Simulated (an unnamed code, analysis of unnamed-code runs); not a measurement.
**The vacancy V_O (F centre) in MgO (Fm-3m) at charge +1**

Aim: the structure, spin and electronic states of V_O (F centre) in MgO (Fm-3m) with charge +1. The model is a cell of 64 host atoms with 1 O taken out.

Program: the unnamed code. Level of theory: plane-wave PAW DFT, PBEsol; relaxation and single points of a defect supercell at fixed charge in a uniform background. Results are calculated unless marked as measured.

### Step 1. The starting structure

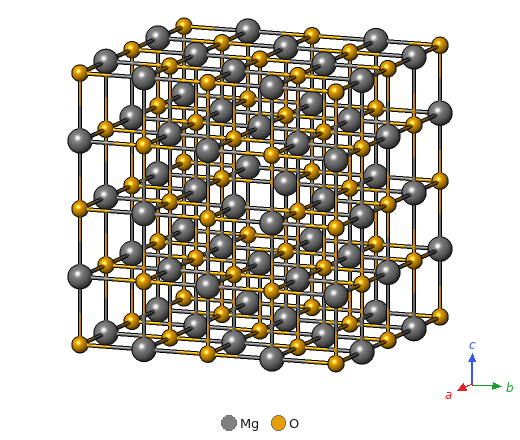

Start, viewed slightly off an axis; magnesium grey, oxygen orange. Some periodic images of atoms are drawn too.

The cell holds 63 atoms: 32 Mg and 31 O. Its edges and angles: a = 8.429 Å, b = 8.429 Å, c = 8.429 Å, α = 90.0°, β = 90.0°, γ = 90.0°. It derives from MgO (space group Fm-3m). Nearest the centre at fractional (0.250, 0.500, 0.500): Mg12 at 2.11 Å, Mg19 at 2.11 Å, Mg25 at 2.11 Å, Mg56 at 2.11 Å, Mg28 at 2.11 Å, Mg27 at 2.11 Å, O14 at 2.98 Å, O8 at 2.98 Å. The cell carries charge +1.

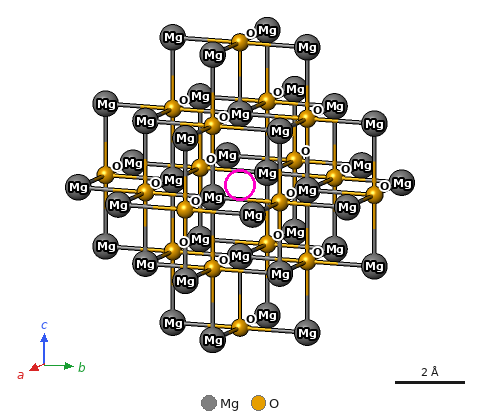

The atoms within 5 Å of the centre. A ring marks the centre wherever it is empty.

Coordinates:

```xyz
63
Lattice="8.4288 0.0000 0.0000 0.0000 8.4288 0.0000 0.0000 0.0000 8.4288" Properties=species:S:1:pos:R:3 pbc="T T T"
Mg    0.0000    0.0000    0.0000
Mg    0.0000    2.1072    2.1072
Mg    2.1072    0.0000    2.1072
Mg    2.1072    2.1072    0.0000
O     0.0000    0.0000    2.1072
O     0.0000    2.1072    0.0000
O     2.1072    0.0000    0.0000
O     2.1072    2.1072    2.1072
Mg    0.0000    0.0000    4.2144
Mg    0.0000    2.1072    6.3216
Mg    2.1072    0.0000    6.3216
Mg    2.1072    2.1072    4.2144
O     0.0000    0.0000    6.3216
O     0.0000    2.1072    4.2144
O     2.1072    0.0000    4.2144
O     2.1072    2.1072    6.3216
Mg    0.0000    4.2144    0.0000
Mg    0.0000    6.3216    2.1072
Mg    2.1072    4.2144    2.1072
Mg    2.1072    6.3216    0.0000
O     0.0000    4.2144    2.1072
O     0.0000    6.3216    0.0000
O     2.1072    4.2144    0.0000
O     2.1072    6.3216    2.1072
Mg    0.0000    4.2144    4.2144
Mg    0.0000    6.3216    6.3216
Mg    2.1072    4.2144    6.3216
Mg    2.1072    6.3216    4.2144
O     0.0000    4.2144    6.3216
O     0.0000    6.3216    4.2144
O     2.1072    6.3216    6.3216
Mg    4.2144    0.0000    0.0000
Mg    4.2144    2.1072    2.1072
Mg    6.3216    0.0000    2.1072
Mg    6.3216    2.1072    0.0000
O     4.2144    0.0000    2.1072
O     4.2144    2.1072    0.0000
O     6.3216    0.0000    0.0000
O     6.3216    2.1072    2.1072
Mg    4.2144    0.0000    4.2144
Mg    4.2144    2.1072    6.3216
Mg    6.3216    0.0000    6.3216
Mg    6.3216    2.1072    4.2144
O     4.2144    0.0000    6.3216
O     4.2144    2.1072    4.2144
O     6.3216    0.0000    4.2144
O     6.3216    2.1072    6.3216
Mg    4.2144    4.2144    0.0000
Mg    4.2144    6.3216    2.1072
Mg    6.3216    4.2144    2.1072
Mg    6.3216    6.3216    0.0000
O     4.2144    4.2144    2.1072
O     4.2144    6.3216    0.0000
O     6.3216    4.2144    0.0000
O     6.3216    6.3216    2.1072
Mg    4.2144    4.2144    4.2144
Mg    4.2144    6.3216    6.3216
Mg    6.3216    4.2144    6.3216
Mg    6.3216    6.3216    4.2144
O     4.2144    4.2144    6.3216
O     4.2144    6.3216    4.2144
O     6.3216    4.2144    4.2144
O     6.3216    6.3216    6.3216
```

Screening for the image-charge correction: ε∞ = 3.25, ε0 = 10.37, from a response run on this crystal (DFPT, PBEsol) at that run's own cell.

The cell's shortest repeat is 8.4 Å.

The total moment is held at 1 μB.

### Step 2. Geometry, PBEsol

Random displacements of about 0.05 Å break the site symmetry at the start, so that the relaxation can reach a distorted minimum if there is one. Forces are taken at the zone centre alone. The cell holds 1 electron fewer than the neutral one, with a uniform background that keeps it neutral on the whole. The electron count is odd, so at least one spin is unpaired; this run locks the moment at 1 μB.

Input file qp1_M1.relax_smeared/input.yaml:

```yaml
crystal:
  lattice:
    - [4.2144038, 0.0, 0.0]
    - [0.0, 4.2144038, 0.0]
    - [0.0, 0.0, 4.2144038]
  atoms:
    - { symbol: Mg, position: [0.0, 0.0, 0.0] }
    - { symbol: Mg, position: [0.0, 0.5, 0.5] }
    - { symbol: Mg, position: [0.5, 0.0, 0.5] }
    - { symbol: Mg, position: [0.5, 0.5, 0.0] }
    - { symbol: O, position: [0.0, 0.0, 0.5] }
    - { symbol: O, position: [0.0, 0.5, 0.0] }
    - { symbol: O, position: [0.5, 0.0, 0.0] }
    - { symbol: O, position: [0.5, 0.5, 0.5] }
  supercell: [2, 2, 2]
  defects: [{ vacancy: 30 }]
total_charge: 1
basis:
  ecutwfc: 420
  xc_grid: 2
hamiltonian:
  xc: pbesol
kpoints:
  mp_grid: { grid: [1, 1, 1] }
magnetization:
  spin_polarized: true
  initial_magnetization: 1
  spin_locking: { lock_magnetization: hard }
scf:
  occupations: { method: fermi_dirac, width: 0.01 }
  max_iter: 60
output:
  forces: true
  charged_corrections: { epsilon: 3.25, static_epsilon: 10.37 }
relax:
  f_tol: 0.01
  max_steps: 80
  random_displacement: { amplitude: 0.05, seed: 7 }
checkpoint:
  write: "../qp1_M1.relax_smeared.run"
  compress: false
  write_wavefunctions: true
  write_every: 100000
```

The run is started by

```sh
> dft run input.yaml --threads 4 --pin off --max-ram 7536MiB --backend cpu --events-out ev --progress --plain --runs-dir out
```

Numbers of over 12 decimals in the logs are rounded to 6 here.

The log of the run:

```text
[... repeated set-up lines and file paths are left out, and long positions are rounded to six places ...]
Engine: dft, x86_64-unknown-linux-gnu
Pseudopotentials: kind: paw
Pseudopotential: Mg, paw, valence charge 10, recommended cutoff 420 eV (normal), Mg.paw
Pseudopotential: O, paw, valence charge 6, recommended cutoff 420 eV (normal), O.paw
Functional definition: PBEsol
  exchange = pbesol_x
  correlation = pbesol_c
Crystal: 63 atoms, lattice volume = 598.823 Å³
Basis set: ecut = 420 eV, 11753 PW (Γ), exchange–correlation on 120×120×120 points (8 copies of the dense FFT grid, shifted against one another)
Bands: 316, of which v1, the nominal top of the filled ones, is band 253 counted from 1 (252 counted from 0)
Symmetry: 1 space group operations
k-points: 1
Non-local potential: Mg, projectors of the file, l = 0: 3, l = 1: 2, l = 2: 1
Non-local potential: O, projectors of the file, l = 0: 2, l = 1: 2, l = 2: 1
PAW form: soft (Blöchl's): semilocal exchange-correlation on the pseudo side does not see the compensation charge
PAW frozen core: Mg, regenerated for the run's functional, and the local potential with it (the file was generated under x = pbe(κ = 0.804, μ = 0.219515), c = pbe(β = 0.066725))
PAW frozen core: O, regenerated for the run's functional, and the local potential with it (the file was generated under x = pbe(κ = 0.804, μ = 0.219515), c = pbe(β = 0.066725))
PAW one-centre angular grid: Mg, 110 points (default); XC on 64 Gauss nodes
PAW one-centre angular grid: O, 110 points (default); XC on 64 Gauss nodes
Initial density: superposition of atomic densities (chi_scale 0.1, normalization cell, long waves kept (reshape's long-wave potential 0.36 eV rms))
Starting moments: Σ|m| = 1 μB on 63 of 63 sites
Initial wavefunctions: pseudopotential atomic-orbital guess
Functional: x = pbesol(κ = 0.804, μ = 0.123457), c = pbesol(β = 0.046)
SCF iter   1: F=—  HF=-78674.350435 eV  |F-HF|=—  |Δ(HF+E_count)|=         —  Δρ=3.95e-2 (↑3.64e-2 ↓3.95e-2)  dr2=1.78e1  dr2_m=7.49e-2  M=1.000 μB ∫|m|=1.026 μB  β_m=0.30  ethr=3.10e-3  ⟨swp⟩=6.0  Hψ=2374  notcnv=0  defer=14
preconditioner: auto → Resta (q_TF=auto, 2.652 Å⁻¹)  ε∞=3.5  [insulator: Δε(μ)=0.928 eV  Ē_g=15.223 eV  σ=0.010 eV  W_gap=1.00  n_scr=178 (ndim 8)  ℏωp=23.9 eV  f_vac=0.000  D(μ)=0.00/eV (n_scr^D=0)  ε∞_Penn≈3.5]
spin=Collinear: Resta preconditioning applied to the charge; magnetization (m = ρ↑ − ρ↓) channel mixes plain (no charge-response kernel on spin).
SCF iter   2: F=—  HF=-78672.109492 eV  |F-HF|=—  |Δ(HF+E_count)|=    2.24e0  Δρ=2.73e-2 (↑2.51e-2 ↓2.73e-2)  dr2=9.10e0  dr2_m=4.16e-2  M=1.000 μB ∫|m|=1.032 μB  β_m=0.62  ethr=3.10e-3  ⟨swp⟩=2.0  Hψ=737  notcnv=0  defer=116
SCF iter   3: F=—  HF=-78671.508476 eV  |F-HF|=—  |Δ(HF+E_count)|=   6.01e-1  Δρ=4.70e-3 (↑4.70e-3 ↓4.70e-3)  dr2=3.16e-1  dr2_m=8.84e-4  M=1.000 μB ∫|m|=1.048 μB  β_m=0.69  ethr=1.80e-3  ⟨swp⟩=2.0  Hψ=964  notcnv=0  defer=118
SCF iter   4: F=—  HF=-78671.567467 eV  |F-HF|=—  |Δ(HF+E_count)|=   5.90e-2  Δρ=1.61e-3 (↑1.50e-3 ↓1.61e-3)  dr2=5.16e-2  dr2_m=7.72e-5  M=1.000 μB ∫|m|=1.050 μB  β_m=0.68  ethr=6.27e-5  ⟨swp⟩=2.0  Hψ=888  notcnv=0  defer=118
SCF iter   5: F=—  HF=-78671.567022 eV  |F-HF|=—  |Δ(HF+E_count)|=   4.46e-4  Δρ=4.24e-4 (↑4.16e-4 ↓4.24e-4)  dr2=2.46e-3  dr2_m=1.38e-5  M=1.000 μB ∫|m|=1.050 μB  β_m=0.80  ethr=1.02e-5  ⟨swp⟩=2.5  Hψ=766  notcnv=0  defer=118
SCF iter   6: F=—  HF=-78671.568765 eV  |F-HF|=—  |Δ(HF+E_count)|=   1.74e-3  Δρ=2.54e-4 (↑2.49e-4 ↓2.54e-4)  dr2=1.05e-3  dr2_m=7.17e-7  M=1.000 μB ∫|m|=1.049 μB  β_m=0.69  ethr=4.87e-7  ⟨swp⟩=2.0  Hψ=772  notcnv=0  defer=118
SCF iter   7: F=—  HF=-78671.568617 eV  |F-HF|=—  |Δ(HF+E_count)|=   1.49e-4  Δρ=3.17e-5 (↑3.17e-5 ↓3.17e-5)  dr2=1.42e-5  dr2_m=4.19e-8  M=1.000 μB ∫|m|=1.049 μB  β_m=0.81  ethr=2.07e-7  ⟨swp⟩=2.0  Hψ=764  notcnv=0  defer=118
SCF iter   8: F=-78671.568628 eV  HF=-78671.568629 eV  |F-HF|=3.13e-7  |Δ(HF+E_count)|=   1.18e-5  Δρ=1.18e-5 (↑1.17e-5 ↓1.18e-5)  dr2=2.25e-6  dr2_m=5.41e-9  M=1.000 μB ∫|m|=1.049 μB  ethr=4.95e-10  ⟨swp⟩=4.0  Hψ=1716  notcnv=0
SCF 1 converged in 8 iterations: F = -78671.568628 eV  dr2 = 2.25e-6
  greatest PAW one-centre occupation: 1.000 electrons in one spin orbital (limit 2), on the Mg atom at site 32 (counted from 0), in its partial waves of l = 0
relax step   1: F+E_penalty+E_count = -78671.56862823 eV  Δ(F+E_penalty+E_count) = +0.000e0 eV  max|allowed force component| = 2.056e0 eV/Å  Δτ_max = 0.0000 Å  (8 SCF iters, dr2 threshold 2.50e-6 eV, accepted)
[... the SCF cycles and remarks between the steps are left out from here to the last step ...]
relax step   2: F+E_penalty+E_count = -78672.70137131 eV  Δ(F+E_penalty+E_count) = -1.133e0 eV  max|allowed force component| = 6.048e-1 eV/Å  Δτ_max = 0.1114 Å  (5 SCF iters, dr2 threshold 1.00e-4 eV, accepted)
relax step   3: F+E_penalty+E_count = -78673.04051016 eV  Δ(F+E_penalty+E_count) = -3.391e-1 eV  max|allowed force component| = 1.172e-2 eV/Å  Δτ_max = 0.0545 Å  (5 SCF iters, dr2 threshold 2.29e-5 eV, accepted)
relax step   4: F+E_penalty+E_count = -78673.04051768 eV  Δ(F+E_penalty+E_count) = -7.526e-6 eV  max|allowed force component| = 1.172e-2 eV/Å  Δτ_max = 0.0000 Å  (4 SCF iters, accepted)
SCF iter   1: F=—  HF=-78673.040822 eV  |F-HF|=—  |Δ(HF+E_count)|=         —  Δρ=8.02e-5 (↑7.33e-5 ↓8.02e-5)  dr2=1.12e-4  dr2_m=2.55e-7  M=1.000 μB ∫|m|=1.041 μB  β_m=0.30  ethr=2.08e-7  ⟨swp⟩=4.5  Hψ=1285  notcnv=0  defer=118
SCF iter   2: F=—  HF=-78673.040798 eV  |F-HF|=—  |Δ(HF+E_count)|=   2.38e-5  Δρ=5.71e-5 (↑5.24e-5 ↓5.71e-5)  dr2=5.67e-5  dr2_m=1.27e-7  M=1.000 μB ∫|m|=1.041 μB  β_m=0.65  ethr=2.22e-8  ⟨swp⟩=1.0  Hψ=728  notcnv=0  defer=118
SCF iter   3: F=—  HF=-78673.040684 eV  |F-HF|=—  |Δ(HF+E_count)|=   1.15e-4  Δρ=1.10e-5 (↑1.06e-5 ↓1.10e-5)  dr2=2.15e-6  dr2_m=1.09e-9  M=1.000 μB ∫|m|=1.041 μB  β_m=0.59  ethr=1.12e-8  ⟨swp⟩=2.0  Hψ=955  notcnv=0  defer=118
SCF iter   4: F=—  HF=-78673.040683 eV  |F-HF|=—  |Δ(HF+E_count)|=   3.89e-7  Δρ=3.16e-6 (↑3.14e-6 ↓3.16e-6)  dr2=1.55e-7  dr2_m=4.68e-10  M=1.000 μB ∫|m|=1.041 μB  β_m=0.79  ethr=4.25e-10  ⟨swp⟩=2.0  Hψ=763  notcnv=0  defer=118
SCF iter   5: F=-78673.040683 eV  HF=-78673.040683 eV  |F-HF|=1.01e-8  |Δ(HF+E_count)|=   3.58e-8  Δρ=1.02e-6 (↑9.28e-7 ↓1.02e-6)  dr2=1.63e-8  dr2_m=2.81e-11  M=1.000 μB ∫|m|=1.041 μB  ethr=1.98e-11  ⟨swp⟩=3.0  Hψ=1650  notcnv=0
SCF 5 converged in 5 iterations: F = -78673.040683 eV  dr2 = 1.63e-8
relax step   5: F+E_penalty+E_count = -78673.04068321 eV  Δ(F+E_penalty+E_count) = -1.655e-4 eV  max|allowed force component| = 7.637e-4 eV/Å  Δτ_max = 0.0015 Å  (5 SCF iters, accepted)
NSCF: frozen V_eff on 1 k-points
the band table was solved once a step of the walk had ended and its energy, with any forces and stress, was formed, with the checks that follow a solve (2397 applications of the Hamiltonian). They found nothing against the state; [...]
SCF converged after 5 iterations
Magnetization: 1.0000 μB (253.0000 up, 252.0000 down)
Absolute magnetization: 1.0408 μB (∫|ρ↑−ρ↓|, with the PAW one-centre terms)
Spin contamination: 0.0023 ħ² per cell (⟨S²⟩ above its minimum at these occupations)
Per-site moments (μB) at R_I (Å): [(0.000296861, 0.866919), (6.682737226578182e-5, 0.868985), (0.00119611, 0.863685), [... 60 left out ...]
Free energy (F): -78673.040683 eV
Harris-Foulkes:  -78673.040683 eV  (|F-HF|=1.01e-8)
Internal energy: -78673.040683 eV  (E = F + TS)
E sigma→0 (E₀):  -78673.040683 eV
Fermi energy:    10.265737 (↑ 11.300629, ↓ 9.376619) eV
--- Per-component energies (eV) ---
  E_band       = -9420.346559
  E_kinetic    = 7969.904998
  E_local      = -51792.250392  (includes V_loc(G=0)·N_el)
  E_nonlocal   = 4550.583237
  E_hartree    = 17977.036502
  E_xc         = -3241.362690
  E_vxc        = -4176.590466  (∫ρ·V_xc dr)
  E_paw        = -13706.593566  (= ΣΔE_a)
  E_vpaw       = -1926.153874  (= ΣTr[D̂ρ^β])
  E_aug_tail   = 0.077838  (compensation charges beyond the density's cutoff)
  E_ewald      = -40433.414129
  E_core_change = 2.977518  (= ΣΔE_core)
  E_smearing   = -0.000000  (= −TS)
  E_closure    = -0.000000  (closes the sum)
  E_deformation_potential = 18.156218  (in the stress; not in F)
  Σ components = -78673.040683   (vs F -78673.040683, Δ=0.00e0)
--- Forces (eV/Å), atoms counted from 1 ---
  atom   1  Mg    -0.00001086     0.00002419     0.00002356
  atom   2  Mg    -0.00007316     0.00001244    -0.00010400
  [... 5 atoms left out ...]
  atom   8  O      0.00009734     0.00030975     0.00035219
  [... 3 atoms left out ...]
  atom  12  Mg    -0.00012492     0.00076498     0.00011822
  [... 1 atom left out ...]
  atom  14  O      0.00022989     0.00019727    -0.00004743
  [... 4 atoms left out ...]
  atom  19  Mg    -0.00010195     0.00003357     0.00067253
  [... 4 atoms left out ...]
  atom  24  O     -0.00004420    -0.00040979     0.00034300
  atom  25  Mg     0.00071655     0.00009457    -0.00000454
  [... 1 atom left out ...]
  atom  27  Mg    -0.00013769    -0.00000458    -0.00075246
  atom  28  Mg    -0.00006291    -0.00061792     0.00005911
  [... 2 atoms left out ...]
  atom  31  O      0.00007828    -0.00040947    -0.00044737
  [... 24 atoms left out ...]
  atom  56  Mg    -0.00070217    -0.00004019     0.00012505
  [... 7 atoms left out ...]
  max |Σ_I F_I| component: 8.34e-5 eV/Å
--- Charged-cell corrections in eV (Makov–Payne, q = +1.000 e, ε = 10.370) ---
  F (periodic)     = -78673.040683  (uncorrected; the corrections below are reported, never added to it)
  E_corr1          = +0.233712  (monopole, q²α_M/2εL)
  F Makov-Payne    = -78672.806971  (F + E_corr1; no measured alignment; for a localised charge, not one spread in a band: unchecked)
  no potential alignment in this run, which stands beside a crystal: run the host's input off dft write-host-input, and read the two finished runs by dft place-levels (neither reads a slab, a wire or a sheet, whose cell leaves a vacuum)
--- Band table (eV) ---
  k-point 0 ↑: bands = ["-64.1431", "-64.1415", "-64.1415", "-64.1415", [... 308 left out ...] "19.9081", "19.9081", "19.9081", "20.0061"]
  k-point 0 ↓: bands = ["-64.1342", "-64.1326", "-64.1326", "-64.1326", [... 308 left out ...] "19.9196", "19.9196", "19.9196", "20.0845"]
--- Relaxed structure (5 steps of the walk, 5 accepted, 0 SCFs on fresh bases) ---
  F+E_penalty+E_count = -78673.04068321 eV   max|allowed force component| = 7.637e-4 eV/Å
  atoms:
    - { symbol: Mg, position: [-0.000158, -0.000731, -0.000147] }
    - { symbol: Mg, position: [0.000435, 0.249199, 0.249785] }
    [... 5 atoms left out ...]
    - { symbol: O, position: [0.250503, 0.251906, 0.252490] }
    [... 3 atoms left out ...]
    - { symbol: Mg, position: [0.250506, 0.237561, 0.499852] }
    [... 1 atom left out ...]
    - { symbol: O, position: [0.003143, 0.251908, 0.499854] }
    [... 4 atoms left out ...]
    - { symbol: Mg, position: [0.250505, 0.499268, 0.238146] }
    [... 4 atoms left out ...]
    - { symbol: O, position: [0.250505, 0.746632, 0.252491] }
    - { symbol: Mg, position: [-0.011202, 0.499267, 0.499853] }
    [... 1 atom left out ...]
    - { symbol: Mg, position: [0.250506, 0.499269, 0.761561] }
    - { symbol: Mg, position: [0.250504, 0.760975, 0.499853] }
    [... 2 atoms left out ...]
    - { symbol: O, position: [0.250503, 0.746632, 0.747217] }
    [... 24 atoms left out ...]
    - { symbol: Mg, position: [0.512212, 0.499269, 0.499852] }
    [... 7 atoms left out ...]
```

The job ended after 25 s (4 threads of AMD EPYC 7B13 (Zen 3), shared host; peak memory 1.4 GiB; 96 s of CPU time).

Relaxation path:

| step | energy less that of the first step (eV) | largest force component (eV/Å) |
| --- | --- | --- |
| 1 | 0.0000 | 2.0562 |
| 2 | -1.1327 | 0.6048 |
| 3 | -1.4719 | 0.0117 |
| 4 | -1.4719 | 0.0117 |
| 5 | -1.4721 | 0.0008 |

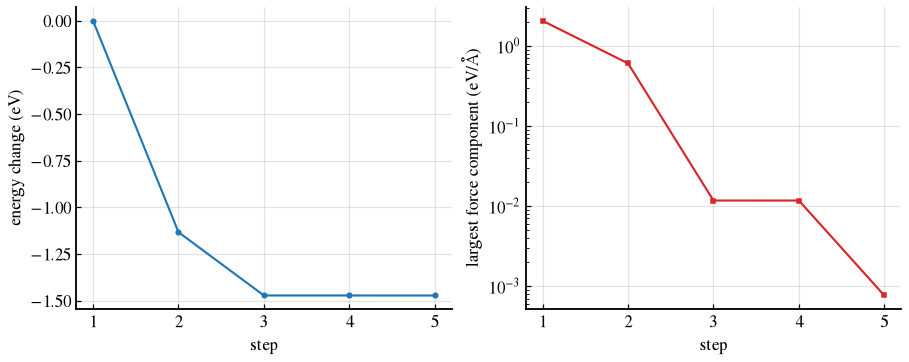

Energy and largest force along the relaxation.

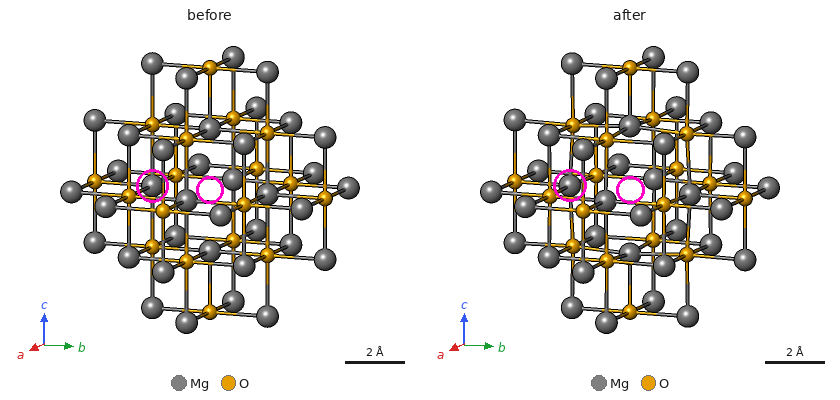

Before and after: the atoms that start within 5 Å of the centre. Mg12, which moves most, is ringed if it is among them. A ring with no atom in it marks the empty centre.

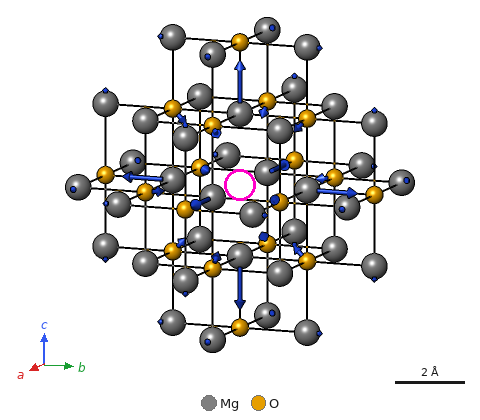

Displacements in the relaxation from the typed sites near the centre, exaggerated, the mean shift taken out; the longest in the cell stands for 0.10 Å. A ring marks the centre wherever it is empty.

The atoms that moved most (Å, from the sites as typed, ahead of the random displacement, the mean shift of all atoms taken out):

| atom | dx | dy | dz | length |
| --- | --- | --- | --- | --- |
| Mg12 | 0.000 | -0.099 | 0.000 | 0.099 |
| Mg56 | 0.099 | 0.000 | 0.000 | 0.099 |
| Mg27 | 0.000 | 0.000 | 0.099 | 0.099 |
| Mg19 | 0.000 | 0.000 | -0.099 | 0.099 |
| Mg25 | -0.099 | 0.000 | 0.000 | 0.099 |
| Mg28 | 0.000 | 0.099 | 0.000 | 0.099 |
| O14 | 0.022 | 0.022 | 0.000 | 0.031 |
| O45 | -0.022 | 0.022 | 0.000 | 0.031 |

The largest force component ends at 0.0008 eV/Å, within the tolerance of 0.01 eV/Å. The energy fell by 1.47 eV, counted from the randomly displaced start.

Neighbours of the ideal centre at the end:

| atom | distance (Å) |
| --- | --- |
| Mg28 | 2.200 |
| Mg25 | 2.202 |
| Mg27 | 2.205 |
| Mg19 | 2.207 |
| Mg56 | 2.210 |
| Mg12 | 2.212 |
| O30 | 2.941 |
| O31 | 2.943 |
| O29 | 2.945 |
| O24 | 2.945 |
| O21 | 2.946 |
| O61 | 2.947 |
| O14 | 2.950 |
| O60 | 2.951 |
| O16 | 2.952 |
| O52 | 2.952 |

[end of part 1 of 2]

[Logs are printed without paths, hosts, clocks, repeated set-up lines and the standing remarks that a program may print on its own settings, such as how far it seeks lower states.]

[Hosts, paths, dates, database ids (printed as entryN), source tags and the programs' standing remarks are cut or masked in the printed files.]

[A defect's name tells the site on which it was built; relaxed atoms can leave that site.]

[For some hosts the program warned that the k-mesh of the response run may be too coarse for force constants and the static dielectric constant; such warnings are not shown here.]
